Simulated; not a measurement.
# MgF2 (P4_2/mnm): Be_Mg, q = +1, part 2 of 2

How does the lattice of MgF2 (P4_2/mnm) respond to Be_Mg at charge +1, and which states lie at the filling edge? The model is a cell of 72 host atoms with 1 Mg taken out and 1 Be put in.

Plane-wave PAW DFT, PBEsol; relaxation and single points of a defect supercell at fixed charge in a uniform background.

So far: Starting point; Relaxing the atoms, PBEsol.

**2. Relaxing the atoms, PBEsol (continued)**

Level of this step: plane-wave PAW DFT, PBEsol; relaxation of all atoms of a defect supercell at fixed charge in a uniform background; PAW set soft_1.

Step by step (22 of 23):

| step | energy less that of the first step (eV) | largest force component (eV/Å) |
| --- | --- | --- |
| 1 | 0.0000 | 1.4360 |
| 2 | -0.9968 | 0.8514 |
| 3 | -1.6527 | 0.2225 |
| 4 | -1.6792 | 0.0475 |
| 5 | -1.6816 | 0.0669 |
| 6 | -1.6821 | 0.0017 |
| 7 | -1.6821 | 0.0016 |
| 8 | -1.6821 | 0.0015 |
| 9 | -1.6821 | 0.0015 |
| 10 | -1.6821 | 0.0014 |
| 11 | -1.6821 | 0.0017 |
| 13 | -1.6819 | 0.0283 |
| 14 | -1.6821 | 0.0082 |
| 15 | -1.6822 | 0.0115 |
| 16 | -1.6822 | 0.0149 |
| 17 | -1.6823 | 0.0165 |
| 18 | -1.6458 | 0.5484 |
| 19 | -1.6823 | 0.0167 |
| 20 | -1.6827 | 0.0242 |
| 21 | -1.6841 | 0.0252 |
| 22 | -1.6857 | 0.0148 |
| 23 | -1.6857 | 0.0148 |

Relaxation steps 13, 18 were tried and not accepted.

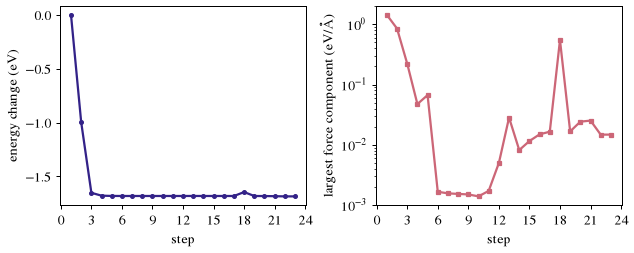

Energy and largest force along the relaxation.

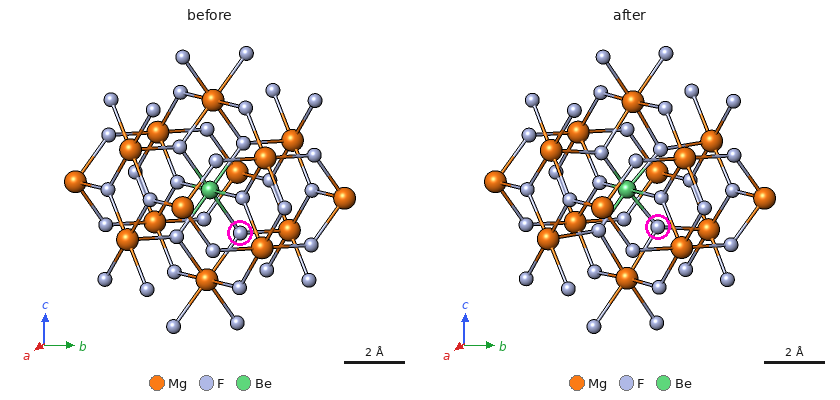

Before and after: the atoms that start within 5 Å of the centre. F28, which moves most, is ringed if it is among them.

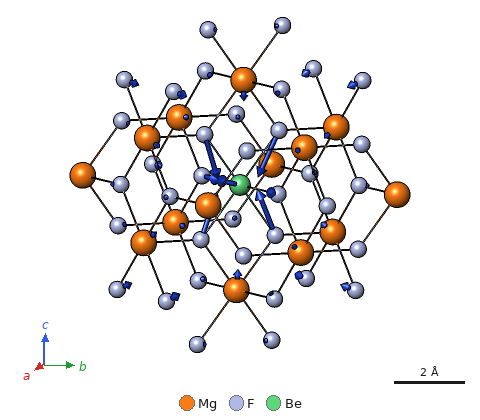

Displacements in the relaxation from the typed sites near the centre, exaggerated, the mean shift taken out; the longest in the cell stands for 0.23 Å.

The atoms that moved most (Å, from the sites as typed, ahead of the random displacement, the mean shift of all atoms taken out):

| atom | dx | dy | dz | length |
| --- | --- | --- | --- | --- |
| F28 | 0.050 | -0.080 | 0.211 | 0.231 |
| F48 | -0.080 | 0.050 | 0.210 | 0.231 |
| F34 | 0.052 | -0.079 | -0.210 | 0.230 |
| F54 | -0.078 | 0.052 | -0.210 | 0.230 |
| Be68 | -0.125 | -0.123 | -0.002 | 0.176 |
| F15 | 0.099 | 0.099 | 0.001 | 0.140 |
| F71 | -0.051 | -0.052 | 0.000 | 0.072 |
| F39 | -0.044 | 0.036 | -0.021 | 0.061 |

The largest force component ends at 0.0148 eV/Å, within the tolerance of 0.02 eV/Å. The energy fell by 1.69 eV, counted from the randomly displaced start.

Neighbours of Be68 at the end:

| atom | distance (Å) |
| --- | --- |
| F15 | 1.676 |
| F28 | 1.787 |
| F48 | 1.789 |
| F34 | 1.791 |
| F54 | 1.793 |
| F71 | 2.094 |
| Mg62 | 3.012 |
| Mg56 | 3.017 |

**3. Single point**

Defect states can disperse in a cell of this size, so the energy is taken again at a 2×2×2 shifted mesh, on the relaxed structure. This run also reports how far each state near the gap is spread, and the spin density at the nuclei.

The sampling is now a 2×2×2 shifted mesh.

File qp1_M1.point/input.yaml:

```yaml
crystal:
  checkpoint: "../qp1_M1.relax.run"
  host: checkpoint
total_charge: 1
basis:
  ecutwfc: 420
  xc_grid: 2
hamiltonian:
  xc: pbesol
  pseudopotentials: { kind: paw, paw: { folder: soft_1 }, xc_functional: pbe }
kpoints:
  mp_grid: { grid: [2, 2, 2], shift: [0.5, 0.5, 0.5] }
magnetization:
  spin_polarized: true
  initial_magnetization: 1
  spin_locking: { lock_magnetization: hard }
scf:
  occupations: { method: fermi_dirac, width: 0.01 }
  max_iter: 60
output:
  forces: true
  eigenvalues: true
  charged_corrections:
    epsilon: [2.03, 2.03, 2.06]
    static_epsilon: [5.73, 5.73, 4.84]
    defect_position: [0.5, 0.5, 0.666667]
  eigenstates: { localisation: true }
  populations: true
  efg: {}
checkpoint:
  read: "../qp1_M1.relax.run"
  write: "../qp1_M1.point.run"
  compress: false
  write_wavefunctions: false
  write_every: 100000
```

Command:

```sh
$ dft run input.yaml --threads 4 --pin off --max-ram 7536MiB --backend cpu --events-out ev --progress --plain --runs-dir out
```

Numbers of over 12 decimals in the logs are rounded to 6 here.

The log of the run:

```text
[...]
crystal.checkpoint: the structure is that of <dir>, a `relax` run, at its step 23: its result, under pbesol at a charge of 1 e; 72 atoms read, 0 with a starting moment; crystal.structure_sha256 for this input is
[...]
Crystal: 72 atoms, lattice volume = 791.292 Å³
Basis set: ecut = 420 eV, 15483 PW (Γ), exchange–correlation on 128×128×128 points (8 copies of the dense FFT grid, shifted against one another)
Bands: 356, of which v1, the nominal top of the filled ones, is band 284 counted from 1 (283 counted from 0)
Symmetry: 1 space group operations
[...]
k-points: 4 of 8 (time reversal used)
[...]
Starting moments: Σ|m| = 1 μB on 72 of 72 sites; this step starts from the density that it was given
[...]
SCF iter  10: F=-82609.027124 eV  HF=-82609.027124 eV  |F-HF|=4.37e-10  |Δ(HF+E_count)|=   3.61e-9  Δρ=4.12e-7 (↑2.92e-7 ↓4.12e-7)  dr2=1.98e-9  dr2_m=2.30e-10  M=1.000 μB ∫|m|=1.089 μB  ethr=1.00e-12  ⟨swp⟩=2.0  Hψ=5012  notcnv=0
SCF 1 converged in 10 iterations: F = -82609.027124 eV  dr2 = 1.98e-9
[...]
SCF converged after 10 iterations
Stability checked in part: among states of this total moment the steps that led to this state did not find it unstable. No probe was made; neither looks for a lower state of another moment (fixed_total_moment; see scf.lower_state_search)
Magnetization: 1.0000 μB (284.0000 up, 283.0000 down)
Absolute magnetization: 1.0897 μB (∫|ρ↑−ρ↓|, with the PAW one-centre terms)
[...]
Per-site moments (μB) at R_I (Å): [(-0.000141005, 0.821762), (-0.000178992, 0.824432), (0.011770, 0.814786), [... 69 left out ...]
Free energy (F): -82609.027124 eV
[...]
Internal energy: -82609.027037 eV  (E = F + TS)
E sigma→0 (E₀):  -82609.027081 eV
Entropy (-TS):   -0.000086 eV (-0.001 meV/atom)
Fermi energy:    1.975466 (↑ 5.731492, ↓ 1.943684) eV
[...]
--- Forces (eV/Å), atoms counted from 1 ---
  atom   1  Mg    -0.00153200    -0.00306884    -0.00443950
  atom   2  Mg     0.00386929     0.00386486    -0.00021444
  [... 12 atoms left out ...]
  atom  15  F     -0.01631113    -0.01714825    -0.00260669
  [... 12 atoms left out ...]
  atom  28  F      0.00211724    -0.00329517    -0.00242244
  [... 5 atoms left out ...]
  atom  34  F     -0.00267503    -0.00591614     0.00025722
  atom  35  F     -0.00435661    -0.00547097    -0.00059783
  [... 12 atoms left out ...]
  atom  48  F     -0.00381243     0.00217043    -0.00263824
  [... 5 atoms left out ...]
  atom  54  F     -0.00726315    -0.00333880     0.00027361
  [... 1 atom left out ...]
  atom  56  Mg     0.00063598     0.00018242    -0.01413877
  [... 5 atoms left out ...]
  atom  62  Mg     0.00332394     0.00376540     0.00564631
  [... 5 atoms left out ...]
  atom  68  Be     0.00383974     0.00209878     0.00815329
  [... 2 atoms left out ...]
  atom  71  F     -0.00143986     0.00092805     0.00118143
  [... 1 atom left out ...]
  max |Σ_I F_I| component: 1.66e-5 eV/Å
--- PAW observables at the nuclei: V_zz in 10²¹ V/m², potentials from the cell's mean, atoms counted from 1 ---
  [... 28 lines on atoms farther from the defect left out ...]
  atom  15  F  V_zz =    +6.639610   η = 0.5499   by run symmetry: allowed
            electrostatic potential = -734.923112 V   contact ρ = 3115.092452 e/Å³   contact ρ_s (e/Å³): all electrons +0.005685, valence +0.062201
  [... 24 lines on atoms farther from the defect left out ...]
  atom  28  F  V_zz =    +5.264545   η = 0.6239   by run symmetry: allowed
[...]
atom  34  F  V_zz =    +5.204827   η = 0.6120   by run symmetry: allowed
[...]
atom  35  F  V_zz =    -3.990769   η = 0.4776   by run symmetry: allowed
[...]
atom  48  F  V_zz =    +5.241050   η = 0.6220   by run symmetry: allowed
[...]
atom  54  F  V_zz =    +5.180221   η = 0.6088   by run symmetry: allowed
[...]
atom  56  Mg V_zz =    +1.448784   η = 0.3170   by run symmetry: allowed
[...]
atom  62  Mg V_zz =    +1.448615   η = 0.3157   by run symmetry: allowed
[...]
atom  68  Be V_zz =    +0.067240   η = 0.7552   by run symmetry: allowed
[...]
atom  71  F  V_zz =    -2.595537   η = 0.4741   by run symmetry: allowed
[...]
F Makov-Payne    = n/a  (the rows are of the electrons' constant alone; dft place-levels tells what screens the charge)
[...]
--- Band table (eV; the first three rows and the last of 8) ---
[...]
[... further k-points left out ...]
--- Löwdin populations: 72 sites ---
  site symbol       q [e]    m [muB]
     0     Mg      8.3411    -0.0003
     1     Mg      8.3415    -0.0004
  [... 12 atoms left out ...]
    14      F      7.7287     0.0315
  [... 12 atoms left out ...]
    27      F      7.7191     0.0422
  [... 5 atoms left out ...]
    33      F      7.7181     0.0436
    34      F      7.7581     0.0234
  [... 12 atoms left out ...]
    47      F      7.7189     0.0426
  [... 5 atoms left out ...]
    53      F      7.7178     0.0440
  [... 1 atom left out ...]
    55     Mg      8.3408    -0.0006
  [... 5 atoms left out ...]
    61     Mg      8.3408    -0.0006
  [... 5 atoms left out ...]
    67     Be      0.3830    -0.0013
  [... 2 atoms left out ...]
    70      F      7.6540     0.1419
  [... 1 atom left out ...]
  spilling = 0.004389 (of n_electrons = 567.000000)
```

Wall time 2.9 min (4 threads of Arm Neoverse V2, shared host); peak memory 5.2 GiB.

Under PBEsol at a 2×2×2 shifted mesh the largest force component on this structure is 0.02 eV/Å.

States next to the filling edge at the first k-point, on the run's own zero (eigenstates.tsv). The participation number counts the atoms that a state is spread over, of 72; bands count from 0.

| spin | band | energy (eV) | occupation | participation | largest share on | share |
| --- | --- | --- | --- | --- | --- | --- |
| down | 277 | 1.713 | 1.00 | 38.0 | F22 | 0.04 |
| down | 278 | 1.724 | 1.00 | 31.1 | F35 | 0.06 |
| down | 279 | 1.750 | 1.00 | 24.1 | F11 | 0.11 |
| down | 280 | 1.771 | 1.00 | 33.6 | F35 | 0.05 |
| down | 281 | 1.785 | 1.00 | 28.3 | F63 | 0.08 |
| down | 282 | 1.864 | 1.00 | 13.6 | F71 | 0.24 |
| down | 283 | 2.021 | 0.00 | 27.0 | F71 | 0.13 |
| down | 284 | 9.538 | 0.00 | 70.5 | F22 | 0.02 |
| down | 285 | 10.745 | 0.00 | 55.6 | F27 | 0.03 |
| down | 286 | 10.755 | 0.00 | 53.6 | F3 | 0.03 |
| down | 287 | 10.869 | 0.00 | 63.2 | F57 | 0.03 |
| up | 278 | 1.664 | 1.00 | 34.4 | F17 | 0.05 |
| up | 279 | 1.680 | 1.00 | 34.9 | F53 | 0.05 |
| up | 280 | 1.714 | 1.00 | 32.9 | F22 | 0.05 |
| up | 281 | 1.729 | 1.00 | 28.8 | F63 | 0.09 |
| up | 282 | 1.740 | 1.00 | 37.6 | F11 | 0.05 |
| up | 283 | 1.932 | 1.00 | 46.7 | F30 | 0.03 |
| up | 284 | 9.531 | 0.00 | 70.5 | F22 | 0.02 |
| up | 285 | 10.735 | 0.00 | 55.7 | F27 | 0.03 |
| up | 286 | 10.746 | 0.00 | 53.6 | F3 | 0.03 |
| up | 287 | 10.861 | 0.00 | 63.4 | F57 | 0.03 |
| up | 288 | 11.741 | 0.00 | 63.2 | F63 | 0.03 |

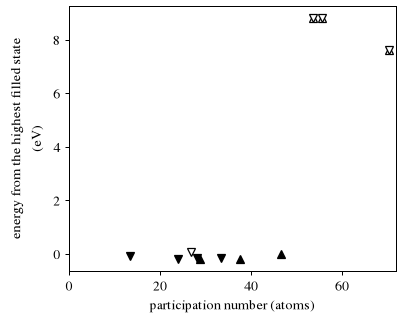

States next to the filling edge at the first k-point: energy against spread. Filled marks are occupied, open marks empty; triangles up and down are the spins.

Under PBEsol at the first k-point of a 2×2×2 shifted mesh, the highest filled state is spin up, spread over 47 of 72 atoms, and the lowest empty one, 0.09 eV above it, is spin down, spread over 27 of 72 atoms.

Valence electrons by atom (Löwdin), nearest atoms first, with the excess over far atoms of the same element, which can also hold differences between inequivalent host sites (the log counts sites from 0):

| atom | distance from the centre (Å) | electrons | excess |
| --- | --- | --- | --- |
| Be68 | 0.17 | 0.383 | - |
| F34 | 1.78 | 7.718 | -0.045 |
| F28 | 1.78 | 7.719 | -0.044 |
| F54 | 1.79 | 7.718 | -0.045 |
| F48 | 1.79 | 7.719 | -0.044 |
| F15 | 1.84 | 7.729 | -0.035 |
| F71 | 1.93 | 7.654 | -0.109 |
| Mg56 | 3.01 | 8.341 | -0.001 |

The largest moments in the atoms' spheres: F71 0.13, F54 0.04, F34 0.04, F48 0.04, F28 0.04, F15 0.03 μB.

Contact couplings A = (2/3) μ0 ge μB gN μN ρs / (2S h), for each element's most abundant magnetic isotope:

| atom | isotope | distance from the centre (Å) | contact spin density (e/Å³) | A (MHz) |
| --- | --- | --- | --- | --- |
| F71 | 19F | 1.93 | 0.0314 | 19.6 |
| F54 | 19F | 1.79 | 0.00909 | 5.7 |
| F34 | 19F | 1.78 | 0.00895 | 5.6 |
| F48 | 19F | 1.79 | 0.00865 | 5.4 |
| F28 | 19F | 1.78 | 0.00855 | 5.3 |
| F15 | 19F | 1.84 | 0.00568 | 3.5 |
| F53 | 19F | 3.55 | 0.00561 | 3.5 |
| F35 | 19F | 3.54 | 0.00558 | 3.5 |
| F64 | 19F | 4.13 | 0.00535 | 3.3 |
| F66 | 19F | 4.13 | 0.00534 | 3.3 |

From the caveats of place-levels on the PBEsol run of this state at a 2×2×2 shifted mesh, each cut to its opening words:

- charge +1 (1 μB): it parts from the run at its places by a charge that spreads by about 2.6 Å along one vector (1.6 Å or more is wide), by its potential at epsilon [2.03, 2.03, [...]
- charge +1 (1 μB): a band-filling correction moves a carrier to the host's band edge, which changes its energy by -0.295 eV

**4. Outcome**

```
charge                                                                 : +1
total moment                                                           : 1.00 μB, locked in the input
energy gained in the first finished relaxation of this state as set up : 1.69 eV, from the randomly displaced start
largest displacement from the ideal sites                              : 0.23 Å
neighbours of Be68                                                     : F 1.68, F 1.79, F 1.79, F 1.79, F 1.79, F 2.09 Å
move of Be68 off its site                                              : 0.18 Å
highest filled state at the first k-point                              : spin up, spread over 47 of 72 atoms
lowest empty state at the first k-point                                : 0.09 eV above it, spin down, spread over 27 of 72 atoms
largest moment in an atom's sphere                                     : 0.13 μB on F71
```

**Reading.** At charge +1 the cell relaxes by 1.69 eV from its start (a figure that depends in part on that start) in its first finished relaxation; after the last one (PBEsol) atoms stand up to 0.23 Å from the ideal sites; at the first k-point the highest filled state is spread over 47 of 72 atoms and the lowest empty one lies 0.09 eV above it. place-levels (PBEsol) holds charge +1 at 1 μB, and puts (+1/0) at 0.00 eV (with band filling) above the valence top, with a gap of 6.89 eV. The energy fell by 1.686 eV from the randomly displaced start; against the sites as typed, F28 ends farthest off, by 0.23 Å, once the mean shift is taken out. Against a neutral run at the same places, place-levels reads the difference in charge as wide (2.64 Å where it is widest against the cell, wide from 1.61 Å); the carrier so read can be that of either run. Under PBEsol at a 2×2×2 shifted mesh, the place-levels run that reads this state adds a band-filling term of -0.29 eV, which it does where it finds carriers beyond a band edge of the host. Under PBEsol the spin or a carrier reads as spread out; as far as it is, those hyperfine couplings shrink as the cell grows and aren't those of a centre alone. Limits: PBEsol makes the gap too small and tends to spread out bound carriers.

[Logs are printed without paths, hosts, clocks, repeated set-up lines and the standing remarks that a program may print on its own settings, such as how far it seeks lower states.]

[Hosts, paths, dates, database ids (printed as entryN), source tags and the programs' standing remarks are cut or masked in the printed files.]

[A defect's name tells the site on which it was built; relaxed atoms can leave that site.]

[For some hosts the program warned that the k-mesh of the response run may be too coarse for force constants and the static dielectric constant; such warnings are not shown here.]
